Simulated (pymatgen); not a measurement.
# X-ray and neutron powder patterns of GaS

GaS (space group P6₃/mmc, No. 194), with a = 3.585 Å and c = 15.500 Å. The two patterns below are simulations from the same structure, for X-rays of 0.3542 Å and neutrons of 2.41 Å (without magnetic scattering). The axis d doesn’t depend on the wavelength, so lines of the same planes stand at the same place.

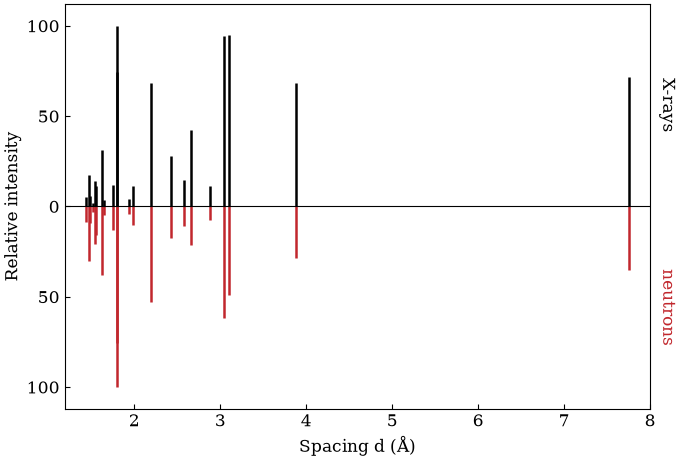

(107), at d = 1.803 Å, is the strongest line with both in the range shown. (100) goes from 95 % with X-rays to 49 % with neutrons. X-rays scatter from electrons, so Ga with 31 of them outweighs S with 16, and the atoms' scattering falls off towards small d. Neutrons scatter from nuclei, without such a fall-off, and with scattering lengths that have nothing to do with the number of electrons: 7.3 fm for Ga and 2.8 fm for S. The X-ray pattern was computed with B factors of 1.0 to 1.4 Å², the neutron pattern with B factors of 0.7 to 0.8 Å². Both patterns are scaled to their strongest line in the range shown; lines under about 1 % are missing.

What the underlying runs cost (pymatgen, GaS), all on 1 thread of Arm Neoverse V2, shared host:

| run | wall time |
| --- | --- |
| X-ray powder pattern | 1.2 s |
| neutron powder pattern | 1.2 s |
